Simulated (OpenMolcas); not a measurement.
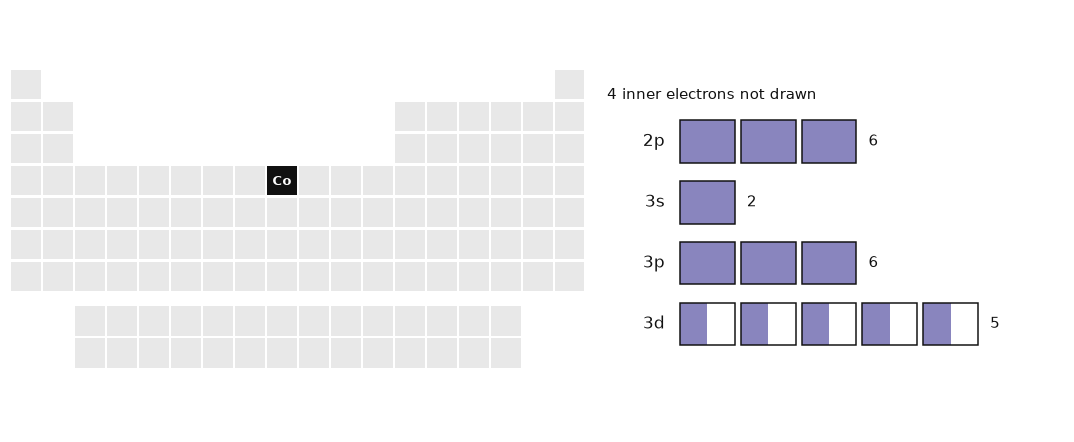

Left, the place of cobalt in the periodic table; right, the outer shells of the leading configuration of the lowest level: a box for each of the 2l + 1 orbitals, shaded by the share of the shell that is filled, with the electron count at the right.

Run report: Co⁴⁺, multiconfigurational calculation (part 1 of 2)

- system: Co⁴⁺, among 8 point charges of −1.04 e at 1.84 Å, cube (Oh), whose field is part of the energies.
- method: state-averaged CASSCF, active space 5 electrons in the shell 3d, basis ANO-RCC-VDZP, DKH2 scalar Hamiltonian, spin-orbit coupling by RASSI with atomic mean-field integrals (OpenMolcas)

The program's output (extracts):
```
--- SEWARD ---
Basis set label: CO.ANO-RCC...5S4P2D1F.

      Electronic valence basis set:
      ------------------
      Associated Effective Charge  27.000000 au
      Associated Actual Charge     27.000000 au
      Nuclear Model: Point charge

      Shell  nPrim  nBasis  Cartesian Spherical Contaminant
         s      21       5        X
         p      15       4        X
         d      10       2                 X
         f       6       1                 X
                  Relativistic Douglas-Kroll-Hess integrals:
                    - DKH order of Hamiltonian: 2
                    - DKH order of Properties : 0
                  Atomic mean-field integrals
--- RASSCF ---
Wave function specifications:
      -----------------------------

      Number of closed shell electrons          18
      Number of electrons in active shells       5
      Max number of holes in RAS1 space          0
      Max nr of electrons in RAS3 space          0
      Number of inactive orbitals                9
      Number of active orbitals                  5
      Number of secondary orbitals              20
      Spin quantum number                      2.5
      State symmetry                             1
Orbital specifications:
      -----------------------

      Symmetry species                           1   2
                                                ag  au
      Frozen orbitals                            0   0
      Inactive orbitals                          3   6
      Active orbitals                            5   0
      RAS1 orbitals                              0   0
      RAS2 orbitals                              5   0
      RAS3 orbitals                              0   0
      Secondary orbitals                         7  13
      Deleted orbitals                           0   0
      Number of basis functions                 15  19
      Number of CSFs                             1
      Number of root(s) required                 1
      Iter CI   SX   CI       RASSCF       Energy    max ROT     max BLB   max BLB  Level Ln srch  Step   QN
          iter iter root      energy       change     param      element    value   shift minimum  type update
 Nr of preliminary CI iterations:   1
      Total energies have been shifted. Add                -1000.00 au
        1   1    5    1  -396.84523410    0.00E+00  -2.22E-01*   5  11 2 -7.19E-01*  0.00   0.00    SX    NO
        2   1    5    1  -397.57725595   -7.32E-01*  2.79E-02    4  10 2  3.23E-01*  0.00   0.00    SX    NO
        3   1    5    1  -397.60262543   -2.54E-02* -2.55E-02    5  11 2 -5.56E-02*  0.00   0.00    SX    NO
        4   1    4    1  -397.60597390   -3.35E-03*  1.20E-02    6  12 2  4.08E-02*  0.00   0.00    SX    NO
        5   1    4    1  -397.60680411   -8.30E-04* -4.20E-03    6  12 2 -2.01E-02*  0.00   0.65    QN   YES
        6   1    4    1  -397.60713362   -3.30E-04* -1.32E-04    8  15 1  3.34E-04*  0.00   1.03    QN   YES
        7   1    3    1  -397.60713385   -2.22E-07*  2.19E-06    6  12 2  2.04E-05   0.00   1.00    QN   YES
        8   1    2    1  -397.60713385   -2.09E-10   1.90E-07    6  12 2  2.18E-06   0.00   1.11    QN   YES
      Convergence after  8 iterations
        9   1    2    1  -397.60713385   -1.14E-12   1.90E-07    3   9 1 -2.36E-08   0.00   1.11    QN   YES
      Natural orbitals and occupation numbers for root  1
      sym 1:   1.000000   1.000000   1.000000   1.000000   1.000000
::    RASSCF root number  1 Total energy:  -1397.60713385
--- RASSCF ---
Wave function specifications:
      -----------------------------

      Number of closed shell electrons          18
      Number of electrons in active shells       5
      Max number of holes in RAS1 space          0
      Max nr of electrons in RAS3 space          0
      Number of inactive orbitals                9
      Number of active orbitals                  5
      Number of secondary orbitals              20
      Spin quantum number                      1.5
      State symmetry                             1
Orbital specifications:
      -----------------------

      Symmetry species                           1   2
                                                ag  au
      Frozen orbitals                            0   0
      Inactive orbitals                          3   6
      Active orbitals                            5   0
      RAS1 orbitals                              0   0
      RAS2 orbitals                              5   0
      RAS3 orbitals                              0   0
      Secondary orbitals                         7  13
      Deleted orbitals                           0   0
      Number of basis functions                 15  19
      Number of CSFs                            24
      Number of root(s) required                24
      Iter CI   SX   CI       RASSCF       Energy    max ROT     max BLB   max BLB  Level Ln srch  Step   QN
          iter iter root      energy       change     param      element    value   shift minimum  type update
 Nr of preliminary CI iterations:   1
      Total energies have been shifted. Add                -1000.00 au
        1   1    3    0  -397.36184659    0.00E+00   1.42E-02    6  13 1 -2.52E-02*  0.00   0.00    SX    NO
        2   1    4    0  -397.36296991   -1.12E-03* -5.02E-03    6  10 2 -2.07E-02*  0.00   0.00    SX    NO
        3   1    4    0  -397.36314318   -1.73E-04* -2.90E-03    6  10 2  8.72E-03*  0.00   0.00    SX    NO
        4   1    4    0  -397.36318893   -4.57E-05* -1.50E-03    6  10 2 -4.81E-03*  0.00   0.00    SX    NO
        5   1    4    0  -397.36320164   -1.27E-05*  5.17E-04    6  10 2  2.51E-03*  0.00   0.66    QN   YES
        6   1    2    0  -397.36320648   -4.85E-06*  8.92E-07    6  10 2  3.53E-06   0.00   1.00    QN   YES
        7   1    2    0  -397.36320648   -1.25E-11  -1.86E-08    6   7 2  1.51E-07   0.00   1.00    QN   YES
      Convergence after  7 iterations
        8   1    2    0  -397.36320648   -9.09E-13  -1.86E-08    6   7 2  1.58E-08   0.00   1.00    QN   YES
      Natural orbitals and occupation numbers for root  1
      sym 1:   0.902033   0.728766   1.277494   0.994338   1.097369
      Natural orbitals and occupation numbers for root  2
      sym 1:   0.743287   0.885384   1.113104   0.996366   1.261859
      Natural orbitals and occupation numbers for root  3
      sym 1:   0.893931   0.996302   1.269716   0.734825   1.105226
::    RASSCF root number  1 Total energy:  -1397.41591230
::    RASSCF root number  2 Total energy:  -1397.41591230
::    RASSCF root number  3 Total energy:  -1397.41591230
::    RASSCF root number  4 Total energy:  -1397.41471729
::    RASSCF root number  5 Total energy:  -1397.41454814
::    RASSCF root number  6 Total energy:  -1397.41454814
::    RASSCF root number  7 Total energy:  -1397.41448443
::    RASSCF root number  8 Total energy:  -1397.41448443
::    RASSCF root number  9 Total energy:  -1397.41448443
::    RASSCF root number 10 Total energy:  -1397.38336702
::    RASSCF root number 11 Total energy:  -1397.38336702
::    RASSCF root number 12 Total energy:  -1397.38336702
::    RASSCF root number 13 Total energy:  -1397.36814085
::    RASSCF root number 14 Total energy:  -1397.36814085
::    RASSCF root number 15 Total energy:  -1397.36805039
::    RASSCF root number 16 Total energy:  -1397.36805039
::    RASSCF root number 17 Total energy:  -1397.36805039
::    RASSCF root number 18 Total energy:  -1397.28612449
::    RASSCF root number 19 Total energy:  -1397.28446360
::    RASSCF root number 20 Total energy:  -1397.28446360
::    RASSCF root number 21 Total energy:  -1397.28446360
::    RASSCF root number 22 Total energy:  -1397.28396755
::    RASSCF root number 23 Total energy:  -1397.28396755
::    RASSCF root number 24 Total energy:  -1397.28396755
--- RASSCF ---
Wave function specifications:
      -----------------------------

      Number of closed shell electrons          18
      Number of electrons in active shells       5
      Max number of holes in RAS1 space          0
      Max nr of electrons in RAS3 space          0
      Number of inactive orbitals                9
      Number of active orbitals                  5
      Number of secondary orbitals              20
      Spin quantum number                      0.5
      State symmetry                             1
Orbital specifications:
      -----------------------

      Symmetry species                           1   2
                                                ag  au
      Frozen orbitals                            0   0
      Inactive orbitals                          3   6
      Active orbitals                            5   0
      RAS1 orbitals                              0   0
      RAS2 orbitals                              5   0
      RAS3 orbitals                              0   0
      Secondary orbitals                         7  13
      Deleted orbitals                           0   0
      Number of basis functions                 15  19
      Number of CSFs                            75
      Number of root(s) required                75
      Iter CI   SX   CI       RASSCF       Energy    max ROT     max BLB   max BLB  Level Ln srch  Step   QN
          iter iter root      energy       change     param      element    value   shift minimum  type update
 Nr of preliminary CI iterations:   1
      Total energies have been shifted. Add                -1000.00 au
        1   1    3    0  -397.21767225    0.00E+00   8.51E-03    8  15 1 -1.53E-02*  0.00   0.00    SX    NO
        2   1    4    0  -397.21808554   -4.13E-04*  2.99E-03    6  10 2 -1.26E-02*  0.00   0.00    SX    NO
        3   1    4    0  -397.21814831   -6.28E-05*  1.73E-03    6  10 2  5.25E-03*  0.00   0.00    SX    NO
        4   1    4    0  -397.21816485   -1.65E-05* -8.91E-04    6  10 2 -2.90E-03*  0.00   0.00    SX    NO
        5   1    4    0  -397.21816941   -4.56E-06* -3.08E-04    6  10 2  1.51E-03*  0.00   0.66    QN   YES
        6   1    2    0  -397.21817114   -1.73E-06* -4.22E-07    8  15 1 -1.05E-06   0.00   1.00    QN   YES
        7   1    2    0  -397.21817114   -4.55E-12  -1.62E-08    6  10 2 -1.02E-07   0.00   1.01    QN   YES
      Convergence after  7 iterations
        8   1    2    0  -397.21817114    1.14E-12  -1.62E-08    6  10 2 -1.04E-08   0.00   1.01    QN   YES
      Natural orbitals and occupation numbers for root  1
      sym 1:   0.788088   0.984100   1.205713   0.797845   1.224254
      Natural orbitals and occupation numbers for root  2
      sym 1:   0.812513   0.812267   1.183887   0.959748   1.231586
      Natural orbitals and occupation numbers for root  3
      sym 1:   0.983722   0.788245   1.224276   0.798246   1.205511
::    RASSCF root number  1 Total energy:  -1397.33429210
::    RASSCF root number  2 Total energy:  -1397.33429210
::    RASSCF root number  3 Total energy:  -1397.33429210
::    RASSCF root number  4 Total energy:  -1397.33370120
::    RASSCF root number  5 Total energy:  -1397.33370120
::    RASSCF root number  6 Total energy:  -1397.33370120
::    RASSCF root number  7 Total energy:  -1397.33351670
::    RASSCF root number  8 Total energy:  -1397.33304162
::    RASSCF root number  9 Total energy:  -1397.33298683
::    RASSCF root number 10 Total energy:  -1397.33298683
::    RASSCF root number 11 Total energy:  -1397.33298683
::    RASSCF root number 12 Total energy:  -1397.33273745
::    RASSCF root number 13 Total energy:  -1397.33273745
::    RASSCF root number 14 Total energy:  -1397.29988917
::    RASSCF root number 15 Total energy:  -1397.29988917
::    RASSCF root number 16 Total energy:  -1397.29988917
::    RASSCF root number 17 Total energy:  -1397.29588771
::    RASSCF root number 18 Total energy:  -1397.29588771
::    RASSCF root number 19 Total energy:  -1397.29015636
::    RASSCF root number 20 Total energy:  -1397.29015636
::    RASSCF root number 21 Total energy:  -1397.29015636
::    RASSCF root number 22 Total energy:  -1397.28894777
::    RASSCF root number 23 Total energy:  -1397.28683711
::    RASSCF root number 24 Total energy:  -1397.28683711
::    RASSCF root number 25 Total energy:  -1397.28683711
::    RASSCF root number 26 Total energy:  -1397.27043538
::    RASSCF root number 27 Total energy:  -1397.27043538
::    RASSCF root number 28 Total energy:  -1397.27043538
::    RASSCF root number 29 Total energy:  -1397.26979178
::    RASSCF root number 30 Total energy:  -1397.26979178
```

(Continued in part 2.) Outcome of the run: converged.

The OpenMolcas run behind this needed 26 s (wall time) on one thread of Arm Neoverse V1. Launch command: `OMP_NUM_THREADS=1 MOLCAS_MEM=1689 MOLCAS_PROJECT=a pymolcas a.inp > a.log`. The host was shared with other jobs, which can slow a run.
